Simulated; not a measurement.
# Sn: stress in a strained cell

Sn is deformed so: equal xy, yz and zx engineering shear strains of -3 %. What stress and forces result, by LAPW, PAW and all-electron datasets made for the crystal?

Program: an electronic-structure code. Level of theory: DFT PBE, scalar-relativistic. These are calculated values, not measurements.

## Step 1: The system as given

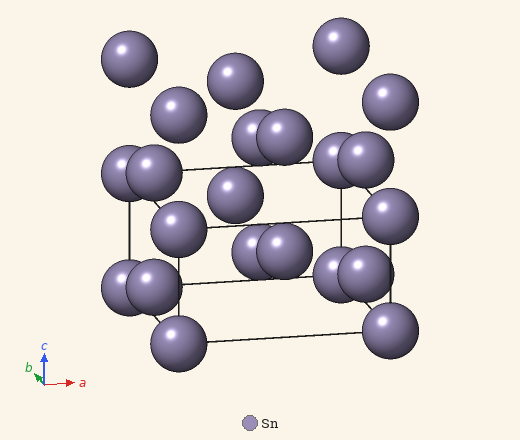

The starting structure, seen slightly off an axis (tin purple). 1×1×2 cells are drawn. Atoms on the faces are drawn again on the opposite ones. The cell drawn here is the conventional one.

Structure file:

```cif
data_structure
_symmetry_space_group_name_H-M 'I4_1/amd:1'
_symmetry_Int_Tables_number 141
_cell_length_a 5.8317
_cell_length_b 5.8317
_cell_length_c 3.1813
_cell_angle_alpha 90.000
_cell_angle_beta 90.000
_cell_angle_gamma 90.000
_cell_volume 108.19
loop_
_atom_site_label
_atom_site_type_symbol
_atom_site_symmetry_multiplicity
_atom_site_Wyckoff_symbol
_atom_site_fract_x
_atom_site_fract_y
_atom_site_fract_z
_atom_site_occupancy
Sn1 Sn 4 a 0.00000 0.00000 0.00000 1
```

The file gives the conventional cell by its symmetry; the runs use the cell typed in the input.

Atoms are numbered in the order of the input: Sn1, Sn2.

## Step 2: After the deformation

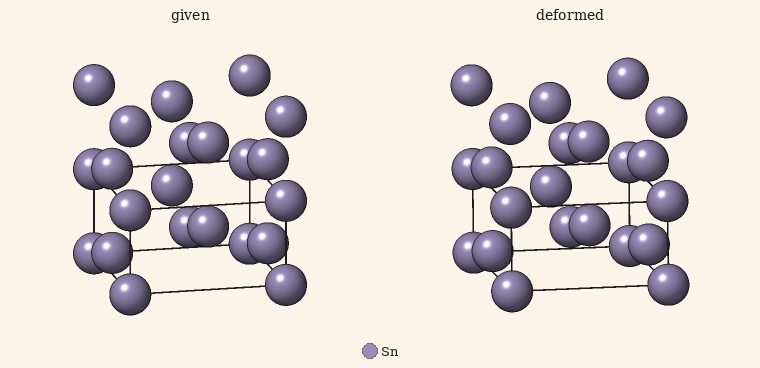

Given and deformed, at one scale.

Space group I4_1/amd before, C2/c after.

## Step 3: All-electron LAPW

Input file input.yaml:

```yaml
crystal:
  lattice:
    - [-2.9834475, 2.935728, 1.59065]
    - [2.935728, -2.9834475, 1.59065]
    - [2.895972, 2.895972, -1.6781255]
  atoms:
    - { symbol: Sn, position: [0.0, 0.0, 0.0] }
    - { symbol: Sn, position: [0.75, 0.25, 0.5] }
kpoints:
  mp_grid: { grid: [15, 15, 15] }
  band_path:
    path:
      - [0.0, 0.0, 0.0]
      - [0.5, -0.5, 0.0]
      - [0.5, -0.5, 0.5]
      - [0.0, 0.0, 0.5]
      - [0.0, 0.0, 0.0]
      - [0.5, 0.0, 0.0]
      - [0.0, 0.0, 0.0]
      - [0.5, 0.0, -0.5]
    npoints: 5
scf:
  occupations: { method: fermi_dirac, width: 0.05 }
hamiltonian:
  xc: pbe
  pseudopotentials: { kind: all_electron, lapw: { basis_error: 0.0005 } }
output:
  forces: true
  stress: true
  eigenvalues: true
```

Started as:

```
$ dft run input.yaml --threads 1 --pin off --max-ram 3072MiB --backend cpu --events-out ev --progress --plain --runs-dir out
```

What it wrote (excerpt; [...] marks lines left out):

```text
LAPW: plane waves up to 7.822 Å⁻¹, error target 5.0e-4 eV per atom; small_component_spin mean_spin; Sn in spheres of 1.500 Å, 22 of its electrons in bands, Dirac shells []
[...]
Pseudopotentials: kind: all_electron
Pseudopotential: Sn, LAPW, valence charge 22, Koelling and Harmon's equation, gaussian nucleus
Functional definition: PBE
[...]
Crystal: 2 atoms, lattice volume = 54.059 Å³
Basis set: ecut = 233.1329450109441 eV, 435 PW (Γ), FFT grids on a1+a2, a2, a1+a2+a3, exchange–correlation at level 2
Bands: 27, of which v1, the nominal top of the filled ones, is band 22 counted from 1 (21 counted from 0)
Symmetry: 4 space group operations
Space group: C2/c (ITA 15), of the structure as read, at distance tolerance 3.8e-5 Å
k-points: 904 of 3375
[...]
SCF iter   1: F=—  HF=-336178.772323 eV  |F-HF|=—  |Δ(HF+E_count)|=         —  Δρ=9.85e-3  dr2=3.61e-2  ethr=8.15e-5  ⟨swp⟩=3.0  Hψ=167458  notcnv=0
[...]
SCF iter   8: F=-336178.755606 eV  HF=-336178.755606 eV  |F-HF|=1.82e-8  |Δ(HF+E_count)|=   3.48e-7  Δρ=1.36e-5  dr2=9.80e-8  ethr=2.03e-9  ⟨swp⟩=2.0  Hψ=70539  notcnv=0
[...]
NSCF: frozen V_eff on 36 k-points
SCF converged after 8 iterations
Free energy (F): -336178.755606 eV
[...]
E sigma→0 (E₀):  -336178.751440 eV
Entropy (-TS):   -0.008332 eV (-4.166 meV/atom)
Fermi energy:    13.769137 eV
[...]
--- Forces (eV/Å), atoms counted from 1 ---
  atom   1  Sn     0.07336125    -0.07336125     0.00000000
  atom   2  Sn    -0.07336125     0.07336125    -0.00000000
[...]
--- Stress (GPa, compression-positive) ---
        3.076519       0.753746       0.876803
        0.753746       3.076519       0.876803
        0.876803       0.876803       2.125168
  P = ⅓ Tr σ = 2.7594 GPa (27.594 kbar)
--- Band table (eV; the first three rows and the last of 904) ---
  k-point 0: bands = ["-115.6406", "-115.6398", "-71.4333", "-71.4330", "-71.4231", "-71.4221", "-71.4158", "-71.4143", "-7.9089", "-7.8202", "-7.7823", "-7.7636", "-7.6165", "-7.6158", "-7.6064", "-7.6050", "-7.5183", "-7.4068", "2.5980", "10.1473", "11.5604", "12.0100", "16.7525", [...]
[...]
```

Run time: 2.1 min. Hardware: 1 thread of Intel Xeon 6975P-C (Granite Rapids), shared host; peak memory 2.2 GiB.

Result: pressure 2.76 GPa; no gap; largest force 0.104 eV/Å.

## Step 4: Frozen-core PAW

Input file input.yaml:

```yaml
crystal:
  lattice:
    - [-2.9834475, 2.935728, 1.59065]
    - [2.935728, -2.9834475, 1.59065]
    - [2.895972, 2.895972, -1.6781255]
  atoms:
    - { symbol: Sn, position: [0.0, 0.0, 0.0] }
    - { symbol: Sn, position: [0.75, 0.25, 0.5] }
kpoints:
  mp_grid: { grid: [15, 15, 15] }
scf:
  occupations: { method: fermi_dirac, width: 0.05 }
hamiltonian:
  xc: pbe
  pseudopotentials: { kind: paw }
output:
  forces: true
  stress: true
  eigenvalues: true
  efg: { contact_densities: true }
```

Started as:

```
$ dft run input.yaml --threads 1 --pin off --max-ram 3072MiB --backend cpu --events-out ev --progress --plain --runs-dir out
```

What it wrote (excerpt; [...] marks lines left out):

```text
Sn: output.efg is read without spin–orbit coupling, which moves field gradients at and beside such atoms by some per cent and up to a factor of two; PAW files take it under magnetization.noncollinear and magnetization.spin_orbit
[...]
Pseudopotentials: kind: paw
Pseudopotential: Sn, paw, valence charge 14, recommended cutoff 420 eV (normal)
Functional definition: PBE
[...]
Crystal: 2 atoms, lattice volume = 54.059 Å³
Basis set: ecut = 420 eV, 1077 PW (Γ), exchange–correlation on 60×60×60 points (8 copies of the dense FFT grid, shifted against one another)
Bands: 18, of which v1, the nominal top of the filled ones, is band 14 counted from 1 (13 counted from 0)
Symmetry: 4 space group operations
Space group: C2/c (ITA 15), of the structure as read, at distance tolerance 3.8e-5 Å
k-points: 904 of 3375
[...]
  atom   1  Sn     0.07352185    -0.07352185    -0.00000000
  atom   2  Sn    -0.07352185     0.07352185     0.00000000
[...]
--- Stress (GPa, compression-positive) ---
        3.075875       0.753714       0.876859
        0.753714       3.075875       0.876859
        0.876859       0.876859       2.124295
  P = ⅓ Tr σ = 2.7587 GPa (27.587 kbar)
--- PAW observables at the nuclei: V_zz in 10²¹ V/m², potentials from the cell's mean, atoms counted from 1 ---
  atom   1  Sn V_zz =    +4.581308   η = 0.0555   by run symmetry: allowed
            electrostatic potential = -8174.634622 V   contact ρ = 1236407.830506 e/Å³
  atom   2  Sn V_zz =    +4.581308   η = 0.0555   by run symmetry: allowed
            electrostatic potential = -8174.634622 V   contact ρ = 1236407.830506 e/Å³
--- Band table (eV; the first three rows and the last of 904) ---
  k-point 0: bands = ["-10.8618", "-10.7752", "-10.7352", "-10.7186", "-10.5709", "-10.5701", "-10.5608", "-10.5593", "-10.4710", "-10.3595", "-0.3591", "7.1900", "8.6035", "9.0530", "13.7961", "17.0189", "17.1355", "17.6201"]
[...]
```

Run time: 21 s. Hardware: 1 thread of Intel Xeon 6975P-C (Granite Rapids), shared host; peak memory 0.94 GiB.

This run gives: pressure 2.76 GPa; no gap; largest force 0.104 eV/Å; Vzz Sn1 4.58 (η = 0.06) (10²¹ V/m²).

## Step 5: All-electron PAW on datasets made for the crystal

Changes to input.yaml since step 4:

```diff
@@ -14,3 +14,3 @@
   xc: pbe
-  pseudopotentials: { kind: paw }
+  pseudopotentials: { kind: all_electron, datasets: crystal }
 output:
```

Started as:

```
$ dft run input.yaml --threads 1 --pin off --max-ram 3072MiB --backend cpu --events-out ev --progress --plain --runs-dir out
```

What it wrote (excerpt; [...] marks lines left out):

```text
[...]
band count auto-derived: 20 (N_el = 28.0; filled up to band 14; 18 by the electrons, moments and atoms)
Sn: output.efg is read without spin–orbit coupling, which moves field gradients at and beside such atoms by some per cent and up to a factor of two; PAW files take it under magnetization.noncollinear and magnetization.spin_orbit
[...]
Pseudopotentials: kind: all_electron
Pseudopotential: Sn, paw, valence charge 14, recommended cutoff 240 eV (normal), Koelling and Harmon's equation, gaussian nucleus
Functional definition: PBE
[...]
Crystal: 2 atoms, lattice volume = 54.059 Å³
Basis set: ecut = 240 eV, 461 PW (Γ), exchange–correlation on 48×48×48 points (8 copies of the dense FFT grid, shifted against one another)
Bands: 20, of which v1, the nominal top of the filled ones, is band 14 counted from 1 (13 counted from 0)
Symmetry: 4 space group operations
[...]
  atom   1  Sn     0.07341476    -0.07341476    -0.00000000
  atom   2  Sn    -0.07341476     0.07341476     0.00000000
[...]
--- Stress (GPa, compression-positive) ---
        3.077290       0.753792       0.876950
        0.753792       3.077290       0.876950
        0.876950       0.876950       2.125540
  P = ⅓ Tr σ = 2.7600 GPa (27.600 kbar)
--- PAW observables at the nuclei: V_zz in 10²¹ V/m², potentials from the cell's mean, atoms counted from 1 ---
  atom   1  Sn V_zz =    +4.620755   η = 0.0482   by run symmetry: allowed
            electrostatic potential = -8174.583496 V   contact ρ = 1236319.921822 e/Å³
  atom   2  Sn V_zz =    +4.620755   η = 0.0482   by run symmetry: allowed
            electrostatic potential = -8174.583496 V   contact ρ = 1236319.921822 e/Å³
--- Band table (eV; the first three rows and the last of 904) ---
  k-point 0: bands = ["-7.9089", "-7.8197", "-7.7822", "-7.7631", "-7.6161", "-7.6154", "-7.6060", "-7.6046", "-7.5183", "-7.4068", "2.5981", "10.1474", "11.5604", "12.0100", "16.7525", "19.9743", "20.0909", "20.5767"]
[...]
```

Wall time 88 s (1 thread of Intel Xeon 6975P-C (Granite Rapids), shared host); peak memory 1.6 GiB.

In short: pressure 2.76 GPa; no gap; largest force 0.104 eV/Å; Vzz Sn1 4.62 (η = 0.05) (10²¹ V/m²).

## Step 6: Side by side

Stress (GPa, compression positive):

```csv
method,xx,yy,zz,yz,xz,xy
LAPW,3.08,3.08,2.13,0.88,0.88,0.75
PAW,3.08,3.08,2.12,0.88,0.88,0.75
crystal datasets,3.08,3.08,2.13,0.88,0.88,0.75
```

Forces (eV/Å):

```csv
atom,LAPW x,LAPW y,LAPW z,PAW x,PAW y,PAW z,crystal datasets x,crystal datasets y,crystal datasets z
Sn1,0.073,-0.073,0.000,0.074,-0.074,0.000,0.073,-0.073,0.000
Sn2,-0.073,0.073,0.000,-0.074,0.074,0.000,-0.073,0.073,0.000
```

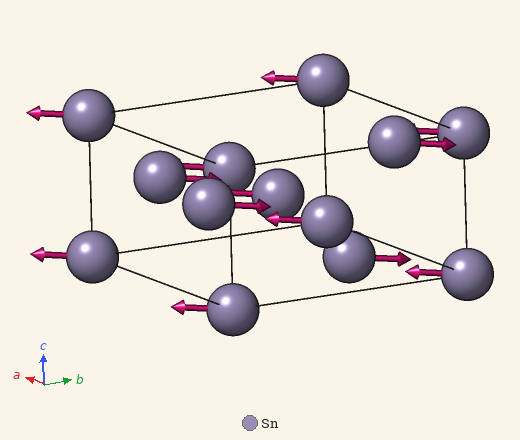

Forces of the LAPW run as arrows; the longest is 0.104 eV/Å.

| method | pressure (GPa) | largest force (eV/Å) | Vzz Sn1 (10²¹ V/m²) | SCF cycles, all passes |
| --- | --- | --- | --- | --- |
| LAPW | 2.76 | 0.104 | – | 8 |
| PAW | 2.76 | 0.104 | 4.58 | 6 |
| crystal datasets | 2.76 | 0.104 | 4.62 | 8 |

## Step 7: Summary of results

| quantity | value |
| --- | --- |
| pressure | LAPW 2.76, PAW 2.76, crystal datasets 2.76 GPa |
| largest shear or deviatoric stress (LAPW) | 0.88 GPa |

In words: The largest part of the stress beyond the pressure is 0.88 GPa in size; the atoms are carried along and not relaxed. No run of the undeformed cell stands beside it, so the pressure holds what the given cell had before the change. PAW: stress within 0.01 GPa of LAPW, forces within 1 meV/Å. Crystal datasets: stress within 0.01 GPa of LAPW, forces within 1 meV/Å.
